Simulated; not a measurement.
## Molecular dynamics, with input and output: In2H4O2F2

System: In2H4O2F2, SMILES [F][InH-]1[OH+][InH-]([F])[OH+]1.
Method: RKS PBE-d3bjatm/def2-SVP.

The geometry comes from this level: PBE0-D4/def2-TZVP. Figures and captions count atoms from 1; the log counts them from 0 in places.

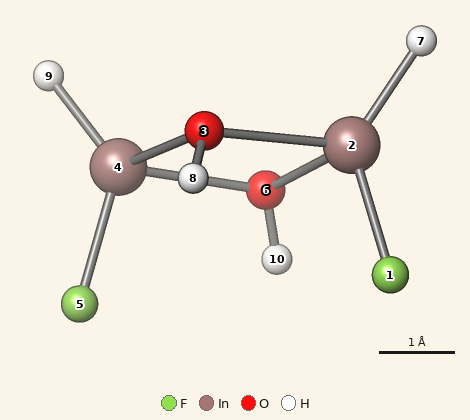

*The starting structure (ball-and-stick view, seen at an oblique angle; atoms are numbered from 1 in the order of the input). Sticks mark near contacts.*

Bond lengths as drawn: F–In 1.95 Å, H–In 1.69 Å, H–O 0.96 Å and In–O 2.14 Å.

Input:
```yaml
crystal:
  periodic: [false, false, false]
  atoms:
    - {symbol: F, position_ang: [-0.061567, -1.388274, -2.310500]}
    - {symbol: In, position_ang: [1.096435, -0.959824, -0.798570]}
    - {symbol: O, position_ang: [-0.300240, -1.093812, 0.820482]}
    - {symbol: In, position_ang: [-0.649699, 0.991770, 1.164232]}
    - {symbol: F, position_ang: [-2.388532, 1.212975, 0.305161]}
    - {symbol: O, position_ang: [0.650273, 1.118876, -0.534006]}
    - {symbol: H, position_ang: [2.680003, -1.468483, -0.518290]}
    - {symbol: H, position_ang: [-1.107217, -1.545556, 0.551690]}
    - {symbol: H, position_ang: [-0.112090, 1.652004, 2.620269]}
    - {symbol: H, position_ang: [0.192625, 1.480323, -1.300457]}
basis:
  gaussian: {orbitals: def2-SVP}
hamiltonian: {xc: {name: PBE}, dispersion: d3bjatm}
md: {timestep: 0.5 fs, n_steps: 30, ensemble: nvt_nose_hoover, temperature: 1000, initial_velocities: maxwell_boltzmann, seed: 798}
```

Command:
```bash
dft run in.yaml --threads 4 --pin off --events-out ev --progress --plain --max-ram 11315MiB
```

The program's output:
```
Functional definition: PBE
  name "PBE"
  cite "Perdew, Burke & Ernzerhof, Phys. Rev. Lett. 77, 3865 (1996) doi:10.1103/PhysRevLett.77.3865"
  parent pbe
  parameter kappa = 0.804
  parameter beta = 0.06672455060314922
  exchange = pbe_x(kappa = kappa, mu = beta*pi^2/3)
  correlation = pbe_c(beta = beta)
1446 factors; their error is unknown
mean field evaluation 1: about -19911.1976 eV, gradient 9.5e1 eV
mean field evaluation 2: about -19808.9281 eV, gradient 2.4e2 eV
mean field evaluation 4: about -19925.7454 eV, gradient 2.6e1 eV
mean field evaluation 8: about -19926.9827 eV, gradient 2.7e-1 eV
mean field evaluation 16: about -19926.9450 eV, gradient 3.0e-4 eV
mean field -19926.94496871 eV, -732.3017206315 hartree, gradient 2.4e-5 eV, S^2 0.000000; 0 other end points of the search recorded, 0 dependent functions left out
the calculation of the forces begins
reference -19926.94503521 eV, -732.3017230755 hartree; 40, 40 occupied and 88, 88 virtual orbitals, 1446 factors
md step     0: t =     0.00 fs  T =  1000.0 K  F+E_penalty+E_count = -19927.15433819 eV  E_kin = 1.034080 eV  conserved = -19926.12025820 eV  (28 SCF iters)
these checks for a lower state are left out or cut short: starts, cluster_reference, orbital_swaps, neighbouring_geometries, increment
1446 factors; their error is unknown
mean field -19926.90197032 eV, -732.3001404699 hartree, gradient 1.4e-5 eV, S^2 0.000000; 0 other end points of the search recorded, 0 dependent functions left out
the calculation of the forces begins
reference -19926.90203688 eV, -732.3001429161 hartree; 40, 40 occupied and 88, 88 virtual orbitals, 1446 factors
md step     1: t =     0.50 fs  T =   959.8 K  F+E_penalty+E_count = -19927.11121829 eV  E_kin = 0.992548 eV  conserved = -19926.11867028 eV  (29 SCF iters)
[... from here on the SCF iterations and repeated set-up lines of each step are left out, up to the last step ...]
md step     2: t =     1.00 fs  T =   905.4 K  F+E_penalty+E_count = -19927.05258073 eV  E_kin = 0.936285 eV  conserved = -19926.11629830 eV  (29 SCF iters)
md step     3: t =     1.50 fs  T =   869.1 K  F+E_penalty+E_count = -19927.01358724 eV  E_kin = 0.898684 eV  conserved = -19926.11491200 eV  (28 SCF iters)
md step     4: t =     2.00 fs  T =   869.1 K  F+E_penalty+E_count = -19927.01439799 eV  E_kin = 0.898696 eV  conserved = -19926.11572308 eV  (30 SCF iters)
md step     5: t =     2.50 fs  T =   894.9 K  F+E_penalty+E_count = -19927.04332184 eV  E_kin = 0.925425 eV  conserved = -19926.11793605 eV  (30 SCF iters)
md step     6: t =     3.00 fs  T =   916.9 K  F+E_penalty+E_count = -19927.06778694 eV  E_kin = 0.948129 eV  conserved = -19926.11972046 eV  (30 SCF iters)
md step     7: t =     3.50 fs  T =   909.4 K  F+E_penalty+E_count = -19927.06038927 eV  E_kin = 0.940401 eV  conserved = -19926.12007770 eV  (30 SCF iters)
md step     8: t =     4.00 fs  T =   865.8 K  F+E_penalty+E_count = -19927.01437034 eV  E_kin = 0.895261 eV  conserved = -19926.11923062 eV  (30 SCF iters)
md step     9: t =     4.50 fs  T =   796.7 K  F+E_penalty+E_count = -19926.94155894 eV  E_kin = 0.823828 eV  conserved = -19926.11788660 eV  (30 SCF iters)
md step    10: t =     5.00 fs  T =   721.2 K  F+E_penalty+E_count = -19926.86223357 eV  E_kin = 0.745799 eV  conserved = -19926.11663056 eV  (31 SCF iters)
md step    11: t =     5.50 fs  T =   658.0 K  F+E_penalty+E_count = -19926.79598840 eV  E_kin = 0.680456 eV  conserved = -19926.11577469 eV  (30 SCF iters)
md step    12: t =     6.00 fs  T =   620.2 K  F+E_penalty+E_count = -19926.75644194 eV  E_kin = 0.641300 eV  conserved = -19926.11543798 eV  (31 SCF iters)
md step    13: t =     6.50 fs  T =   612.8 K  F+E_penalty+E_count = -19926.74899347 eV  E_kin = 0.633704 eV  conserved = -19926.11565009 eV  (30 SCF iters)
md step    14: t =     7.00 fs  T =   632.7 K  F+E_penalty+E_count = -19926.77022073 eV  E_kin = 0.654265 eV  conserved = -19926.11639384 eV  (31 SCF iters)
md step    15: t =     7.50 fs  T =   668.4 K  F+E_penalty+E_count = -19926.80825441 eV  E_kin = 0.691198 eV  conserved = -19926.11758754 eV  (30 SCF iters)
md step    16: t =     8.00 fs  T =   702.2 K  F+E_penalty+E_count = -19926.84445232 eV  E_kin = 0.726096 eV  conserved = -19926.11899760 eV  (30 SCF iters)
md step    17: t =     8.50 fs  T =   713.9 K  F+E_penalty+E_count = -19926.85761267 eV  E_kin = 0.738248 eV  conserved = -19926.12013002 eV  (31 SCF iters)
md step    18: t =     9.00 fs  T =   689.2 K  F+E_penalty+E_count = -19926.83206545 eV  E_kin = 0.712716 eV  conserved = -19926.12024875 eV  (30 SCF iters)
md step    19: t =     9.50 fs  T =   629.5 K  F+E_penalty+E_count = -19926.76874792 eV  E_kin = 0.650996 eV  conserved = -19926.11878847 eV  (30 SCF iters)
md step    20: t =    10.00 fs  T =   558.4 K  F+E_penalty+E_count = -19926.69246545 eV  E_kin = 0.577420 eV  conserved = -19926.11621585 eV  (30 SCF iters)
md step    21: t =    10.50 fs  T =   512.7 K  F+E_penalty+E_count = -19926.64321749 eV  E_kin = 0.530145 eV  conserved = -19926.11437691 eV  (30 SCF iters)
md step    22: t =    11.00 fs  T =   517.4 K  F+E_penalty+E_count = -19926.64856049 eV  E_kin = 0.535028 eV  conserved = -19926.11497767 eV  (31 SCF iters)
md step    23: t =    11.50 fs  T =   564.3 K  F+E_penalty+E_count = -19926.69948159 eV  E_kin = 0.583579 eV  conserved = -19926.11751053 eV  (31 SCF iters)
md step    24: t =    12.00 fs  T =   618.5 K  F+E_penalty+E_count = -19926.75760505 eV  E_kin = 0.639566 eV  conserved = -19926.11983748 eV  (30 SCF iters)
md step    25: t =    12.50 fs  T =   645.4 K  F+E_penalty+E_count = -19926.78589444 eV  E_kin = 0.667364 eV  conserved = -19926.12054488 eV  (31 SCF iters)
md step    26: t =    13.00 fs  T =   631.6 K  F+E_penalty+E_count = -19926.77060547 eV  E_kin = 0.653097 eV  conserved = -19926.11975387 eV  (31 SCF iters)
md step    27: t =    13.50 fs  T =   585.5 K  F+E_penalty+E_count = -19926.72129719 eV  E_kin = 0.605485 eV  conserved = -19926.11828843 eV  (31 SCF iters)
md step    28: t =    14.00 fs  T =   527.1 K  F+E_penalty+E_count = -19926.65922379 eV  E_kin = 0.545063 eV  conserved = -19926.11686099 eV  (31 SCF iters)
md step    29: t =    14.50 fs  T =   477.0 K  F+E_penalty+E_count = -19926.60620508 eV  E_kin = 0.493268 eV  conserved = -19926.11585088 eV  (31 SCF iters)
these checks for a lower state are left out or cut short: starts, cluster_reference, orbital_swaps, neighbouring_geometries, increment
1446 factors; their error is unknown
mean field -19926.37539130 eV, -732.2807890479 hartree, gradient 1.8e-5 eV, S^2 0.000000; 0 other end points of the search recorded, 0 dependent functions left out
the calculation of the forces begins
reference -19926.37545811 eV, -732.2807915033 hartree; 40, 40 occupied and 88, 88 virtual orbitals, 1446 factors
1446 factors; their error is unknown
mean field evaluation 256: about -19926.0876 eV, gradient 1.1e1 eV
mean field -19926.37539130 eV, -732.2807890479 hartree, gradient 1.8e-5 eV, S^2 0.000000; 1 other end points of the search recorded, 0 dependent functions left out
the calculation of the forces begins
reference -19926.37545811 eV, -732.2807915033 hartree; 40, 40 occupied and 88, 88 virtual orbitals, 1446 factors
md step    30: t =    15.00 fs  T =   450.5 K  F+E_penalty+E_count = -19926.57813904 eV  E_kin = 0.465868 eV  conserved = -19926.11539530 eV  (30 SCF iters)
```

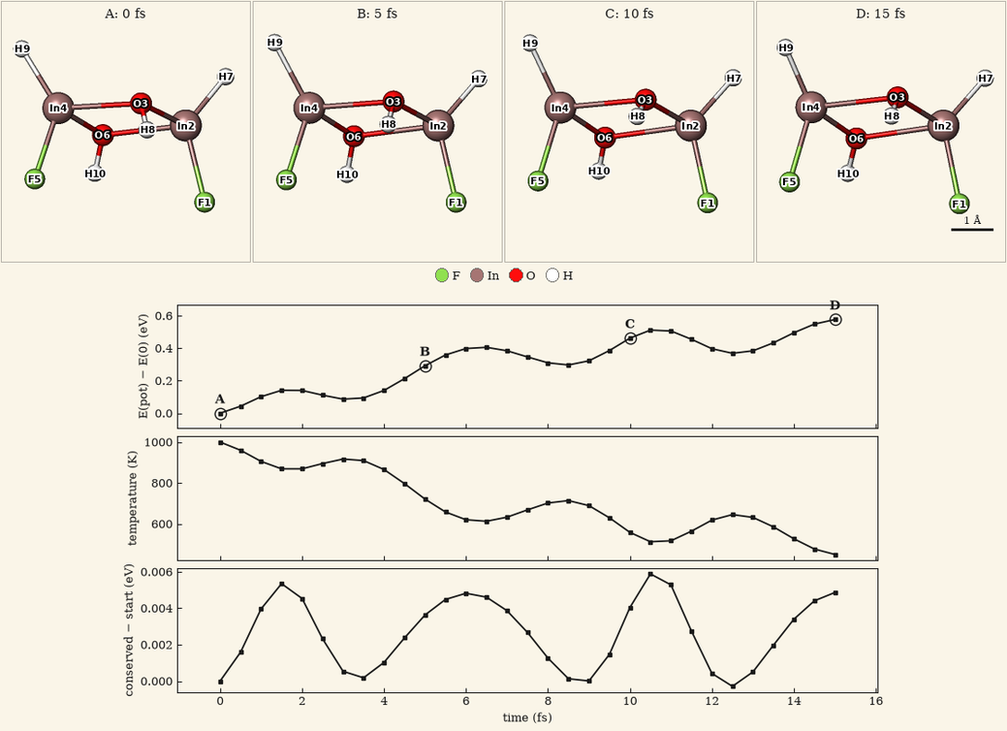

*Frames of the molecular dynamics (ball-and-stick, seen at a tilt) above the curves, on which the letters mark them.*

The trajectory kept here has 31 frames over 15 fs. The temperature starts at 1000 K, ranges from 451 to 1000 K and averages 593 K over the second half. The potential energy ends 0.576 eV above its first value. The conserved quantity stays within 0.0062 eV. After an unweighted best fit of the last frame on the first, the root-mean-square displacement is 0.27 Å, and H8 has moved furthest (0.53 Å).

```
Total energy: -19926.57820585 eV, -732.2882423453 hartree
Atom 0 at    -0.037949    -1.334445    -2.372718 Å, force    -0.208743    -0.166532    -0.399406 eV/Å
Atom 1 at     1.121949    -1.002849    -0.829898 Å, force    -0.391312     0.172584     0.567880 eV/Å
Atom 2 at    -0.234897    -1.156508     0.942622 Å, force    -2.361065    -0.346307     0.282742 eV/Å
Atom 3 at    -0.665467     1.031629     1.199501 Å, force    -0.865122    -0.632769    -1.222587 eV/Å
Atom 4 at    -2.419903     1.242184     0.234966 Å, force     0.389298     0.040676     0.337962 eV/Å
Atom 5 at     0.536281     1.124405    -0.557741 Å, force     0.479094     0.710777    -1.253958 eV/Å
Atom 6 at     2.774904    -1.488155    -0.633802 Å, force    -0.305846     0.119093     0.075659 eV/Å
Atom 7 at    -1.226782    -1.517081     1.044696 Å, force     2.935509     0.663305    -0.826453 eV/Å
Atom 8 at    -0.431627     1.155749     2.822720 Å, force     0.271702     0.472390     0.829889 eV/Å
Atom 9 at     0.345022     1.670645    -1.395459 Å, force     0.056484    -1.033217     1.608274 eV/Å
Dipole moment:     0.627420     0.183177     0.420808 e Å
```

Trajectory as extended XYZ (Å, eV, eV/Å), 10 of the 31 frames kept, from step=0 to step=30:
```
10
Properties=species:S:1:pos:R:3:forces:R:3 step=0 time_fs=0.0 energy=-19927.15434 temperature=1000.0
F    -0.0616   -1.3883   -2.3105   -0.4190  -0.1500  -0.5391
In    1.0964   -0.9598   -0.7986    0.5610  -0.2346   0.0102
O    -0.3002   -1.0938    0.8205    0.4427  -0.1502   0.5432
In   -0.6497    0.9918    1.1642    0.0988   0.2820   0.5296
F    -2.3885    1.2130    0.3052   -0.6209   0.0757  -0.3121
O     0.6503    1.1189   -0.5340    0.6038   0.2247   0.3136
H     2.6800   -1.4685   -0.5183    0.2668  -0.0764   0.0623
H    -1.1072   -1.5456    0.5517   -0.6577  -0.3587  -0.2286
H    -0.1121    1.6520    2.6203    0.1061   0.1032   0.2429
H     0.1926    1.4803   -1.3005   -0.3815   0.2844  -0.6220
10
Properties=species:S:1:pos:R:3:forces:R:3 step=3 time_fs=1.5 energy=-19927.01359 temperature=869.1
F    -0.0568   -1.3820   -2.3132   -0.4565  -0.1593  -0.6164
In    1.0990   -0.9641   -0.8020    0.1870  -0.1248   0.0949
O    -0.2949   -1.1023    0.8293    2.9006   1.2517   1.0643
In   -0.6513    0.9956    1.1670    0.2032   0.3604   0.8246
F    -2.3902    1.2156    0.2984   -0.5416   0.0683  -0.2458
O     0.6345    1.1189   -0.5365    1.2139  -0.4105   1.4130
H     2.6690   -1.4660   -0.5416    0.4872  -0.1384   0.1231
H    -1.1092   -1.4880    0.6524   -3.0292  -1.6551  -0.8463
H    -0.1362    1.6008    2.6958   -0.0195  -0.0152  -0.1735
H     0.2373    1.4906   -1.3032   -0.9453   0.8229  -1.6378
10
Properties=species:S:1:pos:R:3:forces:R:3 step=7 time_fs=3.5 energy=-19927.06039 temperature=909.4
F    -0.0513   -1.3738   -2.3179   -0.4922  -0.1762  -0.7053
In    1.1024   -0.9698   -0.8065   -0.1010  -0.0224   0.2005
O    -0.2827   -1.1115    0.8430   -0.2448   0.0101   0.5213
In   -0.6535    1.0008    1.1710    0.2520   0.3790   1.1176
F    -2.3935    1.2192    0.2890   -0.4343   0.0609  -0.1491
O     0.6158    1.1183   -0.5374    0.5482   0.2810  -0.1860
H     2.6706   -1.4674   -0.5684    0.5629  -0.1559   0.1587
H    -1.1952   -1.4580    0.7623    0.2299  -0.3055  -0.3675
H    -0.1693    1.5318    2.7894   -0.1376  -0.0905  -0.6475
H     0.2696    1.5278   -1.3530   -0.1830   0.0196   0.0572
10
Properties=species:S:1:pos:R:3:forces:R:3 step=10 time_fs=5.0 energy=-19926.86223 temperature=721.2
F    -0.0479   -1.3680   -2.3224   -0.5017  -0.1882  -0.7477
In    1.1049   -0.9741   -0.8098   -0.1122   0.0087   0.2877
O    -0.2733   -1.1181    0.8542   -2.5035  -0.6300   0.5334
In   -0.6550    1.0047    1.1742    0.2056   0.3093   1.2028
F    -2.3965    1.2221    0.2817   -0.3422   0.0562  -0.0734
O     0.6028    1.1182   -0.5380    0.1722   0.8974  -1.4978
H     2.6857   -1.4723   -0.5846    0.4209  -0.1087   0.1506
H    -1.2647   -1.4479    0.8336    2.5681   0.4166  -0.4172
H    -0.1973    1.4780    2.8445   -0.1721  -0.0808  -0.8658
H     0.2868    1.5585   -1.3939    0.2651  -0.6805   1.4274
10
Properties=species:S:1:pos:R:3:forces:R:3 step=13 time_fs=6.5 energy=-19926.74899 temperature=612.8
F    -0.0450   -1.3623   -2.3277   -0.4941  -0.1958  -0.7583
In    1.1074   -0.9785   -0.8131   -0.0105   0.0085   0.3970
O    -0.2672   -1.1255    0.8662   -2.8350  -0.5374   0.6434
In   -0.6565    1.0088    1.1776    0.1110   0.2062   1.1595
F    -2.3999    1.2249    0.2744   -0.2306   0.0511   0.0024
O     0.5901    1.1192   -0.5406    0.2508   0.9080  -1.6313
H     2.7097   -1.4794   -0.5976    0.1633  -0.0264   0.1256
H    -1.2819   -1.4299    0.8957    2.9765   0.3994  -0.6055
H    -0.2289    1.4225    2.8811   -0.1634  -0.0286  -0.9504
H     0.3089    1.5755   -1.4060    0.2322  -0.7849   1.6176
10
Properties=species:S:1:pos:R:3:forces:R:3 step=17 time_fs=8.5 energy=-19926.85761 temperature=713.9
F    -0.0420   -1.3551   -2.3361   -0.4584  -0.1975  -0.7209
In    1.1108   -0.9842   -0.8174    0.1408  -0.0052   0.5585
O    -0.2643   -1.1363    0.8834   -0.3140   0.4184   0.4608
In   -0.6585    1.0142    1.1825   -0.0669   0.0584   0.8875
F    -2.4048    1.2288    0.2646   -0.0551   0.0445   0.0999
O     0.5738    1.1222   -0.5470    0.8291  -0.1475   0.1354
H     2.7460   -1.4895   -0.6109   -0.2075   0.0898   0.0890
H    -1.2136   -1.3957    0.9583    0.5594  -0.4786  -0.6022
H    -0.2763    1.3479    2.8985   -0.0962   0.0854  -0.8470
H     0.3441    1.5754   -1.3744   -0.3312   0.1325  -0.0609
10
Properties=species:S:1:pos:R:3:forces:R:3 step=20 time_fs=10.0 energy=-19926.69247 temperature=558.4
F    -0.0403   -1.3500   -2.3434   -0.4146  -0.1940  -0.6646
In    1.1133   -0.9885   -0.8205    0.1782  -0.0021   0.6493
O    -0.2629   -1.1439    0.8971    3.5429   1.5884  -0.0597
In   -0.6599    1.0183    1.1864   -0.2437  -0.0741   0.5142
F    -2.4086    1.2318    0.2573    0.0783   0.0407   0.1675
O     0.5628    1.1244   -0.5519    1.2345  -1.1690   1.8083
H     2.7689   -1.4951   -0.6185   -0.4132   0.1528   0.0699
H    -1.1451   -1.3806    0.9905   -3.2129  -1.5859  -0.2308
H    -0.3144    1.2938    2.8903   -0.0129   0.1907  -0.5952
H     0.3635    1.5766   -1.3484   -0.7365   1.0525  -1.6589
10
Properties=species:S:1:pos:R:3:forces:R:3 step=23 time_fs=11.5 energy=-19926.69948 temperature=564.3
F    -0.0392   -1.3451   -2.3514   -0.3614  -0.1891  -0.6000
In    1.1159   -0.9928   -0.8235    0.1215   0.0243   0.6752
O    -0.2572   -1.1494    0.9108    3.3559   1.6108  -0.1783
In   -0.6615    1.0224    1.1904   -0.4476  -0.2479   0.0083
F    -2.4123    1.2349    0.2503    0.1906   0.0387   0.2271
O     0.5534    1.1252   -0.5545    1.0950  -0.9527   1.3356
H     2.7831   -1.4974   -0.6246   -0.5124   0.1819   0.0599
H    -1.1386   -1.3975    1.0172   -2.9445  -1.5222  -0.2140
H    -0.3527    1.2439    2.8694    0.0862   0.3007  -0.1953
H     0.3681    1.5984   -1.3543   -0.5833   0.7554  -1.1185
10
Properties=species:S:1:pos:R:3:forces:R:3 step=27 time_fs=13.5 energy=-19926.72130 temperature=585.5
F    -0.0383   -1.3389   -2.3632   -0.2789  -0.1790  -0.4991
In    1.1194   -0.9986   -0.8272   -0.1088   0.0948   0.6238
O    -0.2438   -1.1538    0.9288   -1.2165   0.1819   0.2853
In   -0.6637    1.0277    1.1957   -0.7155  -0.4951  -0.7608
F    -2.4169    1.2390    0.2413    0.3088   0.0389   0.2943
O     0.5430    1.1245   -0.5559    0.6085   0.3755  -0.8173
H     2.7851   -1.4945   -0.6308   -0.4646   0.1662   0.0619
H    -1.2063   -1.4640    1.0428    1.7267   0.0431  -0.7546
H    -0.4007    1.1876    2.8371    0.2120   0.4225   0.4547
H     0.3567    1.6467   -1.3901   -0.0717  -0.6488   1.1118
10
Properties=species:S:1:pos:R:3:forces:R:3 step=30 time_fs=15.0 energy=-19926.57814 temperature=450.5
F    -0.0379   -1.3344   -2.3727   -0.2087  -0.1665  -0.3994
In    1.1219   -1.0028   -0.8299   -0.3913   0.1726   0.5679
O    -0.2349   -1.1565    0.9426   -2.3611  -0.3463   0.2827
In   -0.6655    1.0316    1.1995   -0.8651  -0.6328  -1.2226
F    -2.4199    1.2422    0.2350    0.3893   0.0407   0.3380
O     0.5363    1.1244   -0.5577    0.4791   0.7108  -1.2540
H     2.7749   -1.4882   -0.6338   -0.3058   0.1191   0.0757
H    -1.2268   -1.5171    1.0447    2.9355   0.6633  -0.8265
H    -0.4316    1.1557    2.8227    0.2717   0.4724   0.8299
H     0.3450    1.6706   -1.3955    0.0565  -1.0332   1.6083
```

Results in brief:

```tsv
quantity	value
outcome	finished
mean temperature over the second half	593 K
trajectory	30 steps, 15 fs
ensemble	nvt_nose_hoover
temperature in the input	1000 K
time step	0.5 fs
potential energy (last step)	−19926.5782 eV
mean-field energy (last step)	−19926.3755 eV
dispersion energy (last step)	−0.2027 eV
SCF solution under orbital rotations (last step)	stable
largest force (length of the vector) (last step)	3.121 eV/Å
dipole moment (last step)	3.73 D
hardware	4 threads of Arm Neoverse V2, 23 GiB of memory available, shared host
wall time	51 s (CPU time 3.2 min)
peak memory	0.19 GiB
```

Remarks:

So short a trajectory is not equilibrated. The mean temperature stays far from the 1000 K of the thermostat over the second half: the run isn't equilibrated.
